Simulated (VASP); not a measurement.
# Which native defect does ZrSi2 form most easily?

Aim: formation energies of the vacancies and antisites of ZrSi2, in the two limits of its composition. The start is a cell from a database of measured crystal structures.

Method: PBEsol; plane waves and PAW (Zr_sv, Si), in the first sound run; inputs show where later runs differ, in VASP 6.6.1.

The database entry behind the starting cell differs from later determinations by our own check (a about 0.3 % long), so it need not match the best structure at ambient conditions.

## Step 1: The host crystal

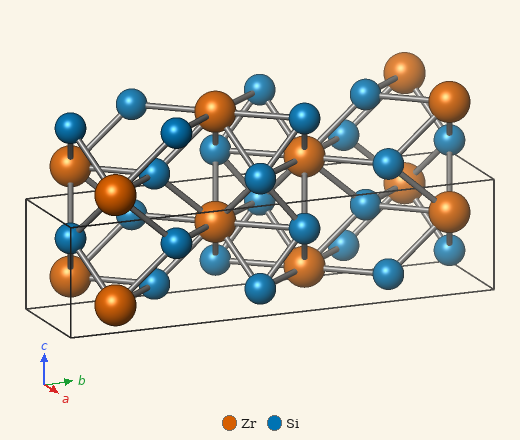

The cell as given, slightly off an axis (zirconium orange, silicon blue). 1×1×2 cells are drawn. This picture shows the conventional cell, with its axes. Some periodic images of atoms are drawn too.

As a file:

```cif
data_structure
_symmetry_space_group_name_H-M 'Cmcm'
_symmetry_Int_Tables_number 63
_cell_length_a 3.7060
_cell_length_b 14.7350
_cell_length_c 3.6720
_cell_angle_alpha 90.000
_cell_angle_beta 90.000
_cell_angle_gamma 90.000
_cell_volume 200.52
loop_
_atom_site_label
_atom_site_type_symbol
_atom_site_symmetry_multiplicity
_atom_site_Wyckoff_symbol
_atom_site_fract_x
_atom_site_fract_y
_atom_site_fract_z
_atom_site_occupancy
Zr1 Zr 4 c 0.50000 0.39460 0.75000 1
Si1 Si 4 c 0.00000 0.24960 0.75000 1
Si2 Si 4 c 0.50000 0.05220 0.75000 1
```

## Step 2: The host at zero pressure

The later steps need the crystal at this functional's own lattice; a raised cutoff keeps the stress reliable while the cell changes.

Contents of INCAR:

```
SYSTEM = ZrSi2
PREC = Accurate
ENCUT = 350
EDIFF = 1E-06
NELM = 120
ISMEAR = 0
SIGMA = 0.05
LREAL = .FALSE.
ALGO = Normal
GGA = PS
NBANDS = 26
LASPH = .TRUE.
LORBIT = 11
LWAVE = .FALSE.
LCHARG = .FALSE.
KPAR = 8
IBRION = 2
NSW = 40
ISIF = 3
EDIFFG = -0.02
POTIM = 0.4
```

Contents of POSCAR:

```
ZrSi2
1.0
    1.8530000000     -7.3675000000      0.0000000000
    1.8530000000      7.3675000000      0.0000000000
    0.0000000000      0.0000000000      3.6720000000
Zr Si
2 4
Direct
    0.1054000000      0.8946000000      0.2500000000
    0.8946000000      0.1054000000      0.7500000000
    0.7504000000      0.2496000000      0.2500000000
    0.2496000000      0.7504000000      0.7500000000
    0.4478000000      0.5522000000      0.2500000000
    0.5522000000      0.4478000000      0.7500000000
```

Contents of KPOINTS:

```
Automatic mesh
0
Gamma
5 5 5
0 0 0
```

The projector-augmented-wave data sets are Zr_sv and Si (PBE family, release 64).

Run with:

```bash
> mpirun -np 8 vasp_std
```

What it wrote:

```text
[banner, memory and clock lines left out]
running    8 mpi-ranks, on    1 nodes
 distrk:  each k-point on    1 cores,    8 groups
 distr:  one band on    1 cores,    1 groups

 POSCAR found type information on POSCAR ZrSi
 POSCAR found :  2 types and       6 ions
|                                                                             |
|           W    W    AA    RRRRR   N    N  II  N    N   GGGG   !!!           |
|           W    W   A  A   R    R  NN   N  II  NN   N  G    G  !!!           |
|           W    W  A    A  R    R  N N  N  II  N N  N  G       !!!           |
|           W WW W  AAAAAA  RRRRR   N  N N  II  N  N N  G  GGG   !            |
|           WW  WW  A    A  R   R   N   NN  II  N   NN  G    G                |
|           W    W  A    A  R    R  N    N  II  N    N   GGGG   !!!           |
|                                                                             |
|     For optimal performance we recommend to set                             |
|       NCORE = 2 up to number-of-cores-per-socket                            |
|     NCORE specifies how many cores store one orbital (NPAR=cpu/NCORE).      |
|     This setting can greatly improve the performance of VASP for DFT.       |
|     The default, NCORE=1 might be grossly inefficient on modern             |
|     multi-core architectures or massively parallel machines. Do your        |
|     Unfortunately you need to use the default for GW and RPA                |
|     calculations (for HF NCORE is supported but not extensively tested      |
|     yet).                                                                   |
|                                                                             |

|                                                                             |
|               ----> ADVICE to this user running VASP <----                  |
|                                                                             |
|     You enforced a specific xc type in the INCAR file but a different       |
|     [... a line on the potential file left out ...]
|     I HOPE YOU KNOW WHAT YOU ARE DOING!                                     |
|                                                                             |

 LDA part: xc-table for (Slater+PW92), standard interpolation
 POSCAR, INCAR and KPOINTS ok, starting setup
 FFT: planning ... GRIDC
 FFT: planning ... GRID_SOFT
 FFT: planning ... GRID
 WAVECAR not read
 entering main loop
       N       E                     dE             d eps       ncg     rms          rms(c)
DAV:   1     0.205194156324E+03    0.20519E+03   -0.15869E+04  1420   0.106E+03
DAV:   2    -0.290837640257E+02   -0.23428E+03   -0.23055E+03  1700   0.298E+02
DAV:   3    -0.466192948330E+02   -0.17536E+02   -0.17413E+02  2604   0.609E+01
DAV:   4    -0.473206344691E+02   -0.70134E+00   -0.70020E+00  1800   0.124E+01
DAV:   5    -0.473493393122E+02   -0.28705E-01   -0.28698E-01  2294   0.205E+00    0.245E+01
DAV:   6    -0.457628722660E+02    0.15865E+01   -0.59721E+00  1686   0.119E+01    0.102E+01
DAV:   7    -0.456845283709E+02    0.78344E-01   -0.67185E-01  2262   0.382E+00    0.295E+00
DAV:   8    -0.456684086139E+02    0.16120E-01   -0.68989E-02  1782   0.141E+00    0.620E-01
DAV:   9    -0.456680440609E+02    0.36455E-03   -0.40837E-03  2088   0.423E-01    0.223E-01
DAV:  10    -0.456680281103E+02    0.15951E-04   -0.53796E-04  1932   0.142E-01    0.786E-02
DAV:  11    -0.456680339490E+02   -0.58387E-05   -0.18376E-04  2008   0.888E-02    0.235E-02
DAV:  12    -0.456680280858E+02    0.58632E-05   -0.13015E-05  1770   0.280E-02    0.741E-03
DAV:  13    -0.456680278200E+02    0.26583E-06   -0.84030E-07  1112   0.622E-03
   1 F= -.45668028E+02 E0= -.45667207E+02  d E =-.456680E+02
 curvature:   0.00 expect dE= 0.000E+00 dE for cont linesearch  0.000E+00
 trial: gam= 0.00000 g(F)=  0.295E-02 g(S)=  0.585E-01 ort = 0.000E+00 (trialstep = 0.100E+01)
 search vector abs. value=  0.614E-01
 bond charge predicted
       N       E                     dE             d eps       ncg     rms          rms(c)
DAV:   1    -0.459014939938E+02   -0.23347E+00   -0.80431E+00  1476   0.222E+01    0.578E+00
DAV:   2    -0.457183835726E+02    0.18311E+00   -0.86855E-01  1534   0.656E+00    0.176E+00
DAV:   3    -0.456789530638E+02    0.39431E-01   -0.19681E-01  2326   0.271E+00    0.757E-01
DAV:   4    -0.456806236201E+02   -0.16706E-02   -0.22926E-02  2122   0.623E-01    0.272E-01
DAV:   5    -0.456820999566E+02   -0.14763E-02   -0.72667E-03  2460   0.428E-01    0.241E-01
DAV:   6    -0.456829290659E+02   -0.82911E-03   -0.93089E-04  2436   0.135E-01    0.867E-02
DAV:   7    -0.456830670918E+02   -0.13803E-03   -0.20268E-04  2422   0.624E-02    0.239E-02
DAV:   8    -0.456830719547E+02   -0.48629E-05   -0.14233E-05  1832   0.230E-02    0.679E-03
DAV:   9    -0.456830723553E+02   -0.40057E-06   -0.30317E-07  1054   0.406E-03
   2 F= -.45683072E+02 E0= -.45682679E+02  d E =-.150445E-01
[...]
3 F= -.45688617E+02 E0= -.45688021E+02  d E =-.205894E-01
[...]
4 F= -.45691439E+02 E0= -.45690855E+02  d E =-.282132E-02
[...]
5 F= -.45693356E+02 E0= -.45692677E+02  d E =-.473919E-02
[...]
6 F= -.45693380E+02 E0= -.45692717E+02  d E =-.476233E-02
 curvature:  -1.40 expect dE=-0.130E-02 dE for cont linesearch -0.252E-07
 trial: gam= 0.24653 g(F)=  0.257E-03 g(S)=  0.668E-03 ort =-0.842E-05 (trialstep = 0.127E+01)
 search vector abs. value=  0.116E-02
 bond charge predicted
       N       E                     dE             d eps       ncg     rms          rms(c)
DAV:   1    -0.456952773556E+02   -0.18977E-02   -0.13213E-01  1426   0.258E+00    0.216E-01
DAV:   2    -0.456943371576E+02    0.94020E-03   -0.49556E-03  1750   0.425E-01    0.115E-01
DAV:   3    -0.456939512510E+02    0.38591E-03   -0.10800E-03  1840   0.204E-01    0.213E-02
DAV:   4    -0.456939483756E+02    0.28754E-05   -0.74928E-05  1834   0.455E-02    0.152E-02
DAV:   5    -0.456939483257E+02    0.49978E-07   -0.84995E-06  1778   0.169E-02
   7 F= -.45693948E+02 E0= -.45693191E+02  d E =-.568759E-03
 trial-energy change:   -0.000569  1 .order   -0.000547   -0.001171    0.000076
 step:   1.1982(harm=  1.1914)  dis= 0.00163  next Energy=   -45.693950 (dE=-0.571E-03)
 reached required accuracy - stopping structural energy minimisation
```

Elapsed: 26 s, on 8 MPI ranks of AMD EPYC 9R45, shared host; peak memory 2 GiB; 3.4 min of CPU time.

The logs omit lines about the potential files and the build; timing stands in the text.

From OUTCAR (step 2):

```text
ion  position               nearest neighbor table
   1  0.105  0.895  0.250-   6 2.72   6 2.72   6 2.72   6 2.72   4 2.81   4 2.81   3 2.83   3 2.83
                             5 2.97   5 2.97   2 3.61   2 3.61
   2  0.895  0.105  0.750-   5 2.72   5 2.72   5 2.72   5 2.72   3 2.81   3 2.81   4 2.83   4 2.83
                             6 2.97   6 2.97   1 3.61   1 3.61
   3  0.750  0.250  0.250-   4 2.61   4 2.61   4 2.61   4 2.61   2 2.81   2 2.81   1 2.83   1 2.83

  LATTYP: Found a base centered orthorhombic cell.
 ALAT       =     3.7060000000
 B/A-ratio  =     3.9759848894
 C/A-ratio  =     0.9908256881

 Subroutine GETGRP returns: Found  8 space group operations
 (whereof  4 operations were pure point group operations)

The static configuration has the point symmetry C_2h.
 The point group associated with its full space group is D_2h.

 Found     27 irreducible k-points:

   k-points           NKPTS =     27   k-points in BZ     NKDIM =     27   number of bands    NBANDS=     26

   dimension x,y,z NGX =    48 NGY =   48 NGZ =   24
   dimension x,y,z NGXF=    96 NGYF=   96 NGZF=   48

   ENCUT  =  350.0 eV  25.72 Ry    5.07 a.u.  11.59 11.59  5.60*2*pi/ulx,y,z

   NELECT =      40.0000    total number of electrons

 k-points in reciprocal lattice and weights: Automatic mesh
   0.00000000  0.00000000  0.00000000       0.008
   0.20000000  0.00000000  0.00000000       0.032
   0.40000000  0.00000000  0.00000000       0.032
   0.20000000  0.20000000  0.00000000       0.016
   0.40000000  0.20000000  0.00000000       0.032
  -0.40000000  0.20000000  0.00000000       0.032
  -0.20000000  0.20000000  0.00000000       0.016
   0.40000000  0.40000000  0.00000000       0.016
  -0.40000000  0.40000000  0.00000000       0.016
[...]
0.40000000  0.40000000  0.40000000       0.032
  -0.40000000  0.40000000  0.40000000       0.032

 average (electrostatic) potential at core
       1 -72.9604       2 -72.9604       3 -79.0746       4 -79.0746       5 -79.0495
       6 -79.0495

 E-fermi :  10.2316

 k-point     1 :       0.0000    0.0000    0.0000
  band No.  band energies     occupation
    ...
     15       7.3568      2.00000
     16       7.7438      2.00000
     17       7.7660      2.00000
     18       7.8662      2.00000
     19       7.9850      2.00000
     20      10.2632      0.37197
     21      11.3174      0.00000
     22      11.6471      0.00000
     23      11.7457      0.00000
     24      11.8368      0.00000
    ...

 k-point     2 :       0.2000    0.0000    0.0000
  band No.  band energies     occupation
    ...
     15       7.3541      2.00000
     16       7.6158      2.00000
     17       7.8387      2.00000
     18       8.4214      2.00000
     19       8.5047      2.00000
     20      10.2809      0.16316
     21      10.8672      0.00000
     22      11.3280      0.00000
     23      11.3521      0.00000
     24      11.8075      0.00000
    ...

 k-point     3 :       0.4000    0.0000    0.0000
  band No.  band energies     occupation
    ...
     16       7.6720      2.00000
     17       8.5199      2.00000
     18       8.6100      2.00000
     19       9.1431      2.00000
     20       9.3916      2.00000
     21      10.5196      0.00000
     22      10.9085      0.00000
     23      11.6899      0.00000
     24      11.9255      0.00000
     25      12.3961      0.00000
    ...

  Total       -0.0170803      0.0132720      0.0092079      0.0000000      0.0000000      0.0000000
  in kB       -0.2793667      0.2170782      0.1506054      0.0000000      0.0000000      0.0000000
  external PRESSURE =       0.0294390 kB  Pullay stress =       0.0000000 kB

  energy-cutoff  :      350.00
  volume of cell :       97.96
      direct lattice vectors                 reciprocal lattice vectors
     1.848287960 -7.280537492 -0.000000000     0.270520617 -0.068676248 -0.000000000
     1.848287960  7.280537492  0.000000000     0.270520617  0.068676248  0.000000000
     0.000000000 -0.000000000  3.639717971     0.000000000 -0.000000000  0.274746562

 POSITION                                       TOTAL-FORCE (eV/Angst)
 -----------------------------------------------------------------------------------
      1.84829      5.75519      0.90993         0.000000      0.004890      0.000000
      1.84829     -5.75519      2.72979         0.000000     -0.004890     -0.000000
      1.84829     -3.63369      0.90993         0.000000      0.003851      0.000000
      1.84829      3.63369      2.72979         0.000000     -0.003851     -0.000000
      1.84829      0.78332      0.90993         0.000000     -0.002157     -0.000000
      1.84829     -0.78332      2.72979         0.000000      0.002157      0.000000
 -----------------------------------------------------------------------------------
    total drift:                               -0.000000     -0.000000     -0.000000

  FREE ENERGIE OF THE ION-ELECTRON SYSTEM (eV)
  ---------------------------------------------------
  free  energy   TOTEN  =       -45.6939483257 eV

  energy  without entropy=      -45.6924330200  energy(sigma->0) =      -45.69319067

 reached required accuracy - stopping structural energy minimisation

 total charge
# of ion       s       p       d       tot
------------------------------------------
    1        2.155   5.986   1.833   9.975
    2        2.155   5.986   1.833   9.975
    3        0.757   0.864   0.000   1.621
    4        0.757   0.864   0.000   1.621
    5        0.775   0.929   0.000   1.703
    6        0.775   0.929   0.000   1.703
--------------------------------------------------
tot          7.374  15.559   3.666  26.599

[... 3 further parts left out ...]
```

CONTCAR:

```
ZrSi2
   1.00000000000000
     1.8482879601066160   -7.2805374917411232   -0.0000000000000000
     1.8482879601066160    7.2805374917411232    0.0000000000000000
     0.0000000000000000   -0.0000000000000000    3.6397179710303509
  Zr              Si
     2     4
Direct
     0.1047554103432154    0.8952445896567846    0.2500000000000000
     0.8952445896567846    0.1047554103432154    0.7500000000000000
     0.7495478556003218    0.2504521443996783    0.2500000000000000
     0.2504521443996783    0.7495478556003218    0.7500000000000000
     0.4462044390308829    0.5537955609691171    0.2500000000000000
     0.5537955609691171    0.4462044390308829    0.7500000000000000
```

The k-mesh is coarse for a metal. The PAW data sets were made with PBE, which is usual practice but a small mismatch for other functionals. The run keeps the 8 symmetry operations of its start, so it cannot find a distortion of lower symmetry.

Relaxation path:

| step | energy less that of the first step (eV) | largest force (eV/Å) | pressure (GPa) | volume (Å³) |
| --- | --- | --- | --- | --- |
| 1 | 0.0000 | 0.1339 | -2.77 | 100.26 |
| 2 | -0.0150 | 0.1919 | 1.76 | 96.94 |
| 3 | -0.0206 | 0.1737 | 0.14 | 98.06 |
| 4 | -0.0234 | 0.1055 | 0.08 | 98.03 |
| 5 | -0.0253 | 0.0644 | -0.02 | 97.98 |
| 6 | -0.0254 | 0.0555 | -0.01 | 97.98 |
| 7 | -0.0259 | 0.0049 | 0.00 | 97.96 |

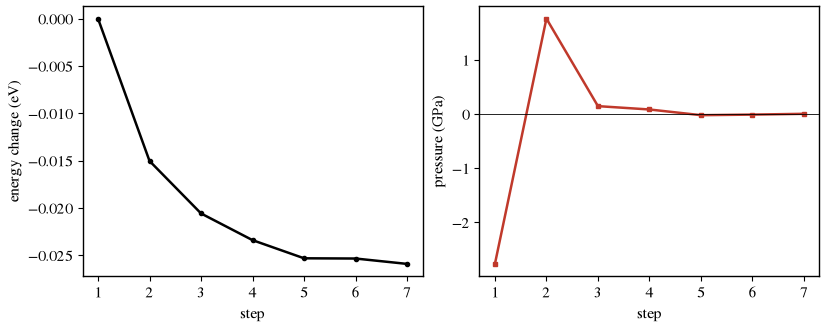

Energy and pressure along the relaxation.

| conventional cell, symmetrised | before | after | change |
| --- | --- | --- | --- |
| a (Å) | 3.706 | 3.697 | -0.3 % |
| b (Å) | 14.735 | 14.561 | -1.2 % |
| c (Å) | 3.672 | 3.640 | -0.9 % |
| volume (Å³/atom) | 16.71 | 16.33 | -2.3 % |

The atoms that moved most (Å, as changes of fractional coordinates times the final cell):

| atom | dx | dy | dz | length |
| --- | --- | --- | --- | --- |
| Si6 | 0.000 | -0.023 | 0.000 | 0.023 |
| Si5 | 0.000 | 0.023 | 0.000 | 0.023 |
| Si4 | 0.000 | -0.012 | 0.000 | 0.012 |
| Si3 | 0.000 | 0.012 | 0.000 | 0.012 |
| Zr1 | 0.000 | 0.009 | 0.000 | 0.009 |
| Zr2 | 0.000 | -0.009 | 0.000 | 0.009 |

Final coordinates:

```cif
data_structure
_symmetry_space_group_name_H-M 'P 1'
_symmetry_Int_Tables_number 1
_cell_length_a 7.5115
_cell_length_b 7.5115
_cell_length_c 3.6397
_cell_angle_alpha 90.000
_cell_angle_beta 90.000
_cell_angle_gamma 151.511
_cell_volume 97.96
loop_
_atom_site_label
_atom_site_type_symbol
_atom_site_fract_x
_atom_site_fract_y
_atom_site_fract_z
_atom_site_occupancy
Zr1 Zr 0.10476 0.89524 0.25000 1
Zr2 Zr 0.89524 0.10476 0.75000 1
Si3 Si 0.74955 0.25045 0.25000 1
Si4 Si 0.25045 0.74955 0.75000 1
Si5 Si 0.44620 0.55380 0.25000 1
Si6 Si 0.55380 0.44620 0.75000 1
```

This step gave:

```
electronic cycles       : 51
electrons               : 40
free energy (TOTEN)     : -45.69 eV
energy at zero smearing : -45.69 eV
Fermi energy            : 10.23 eV
metallic                : yes
```

The run ended after 7 ionic steps, 0.026 eV below its first step, once forces and stress met EDIFFG = -0.02.

(Continued in part 2 of 7.)

[Lines on the potential files, build, host, timing and source positions are cut from VASP's logs without a mark.]

[Logs are printed without paths, hosts, clocks, repeated set-up lines and the standing remarks that a program may print on its own settings, such as how far it seeks lower states.]

[Hosts, paths, dates, database ids (printed as entryN), source tags and the programs' standing remarks are cut or masked in the printed files.]

[Runs that stopped without an error message from VASP are left out.]

[In band tables of VASP the shares of atoms and orbitals are scaled to a sum of 1 inside the atoms' spheres.]
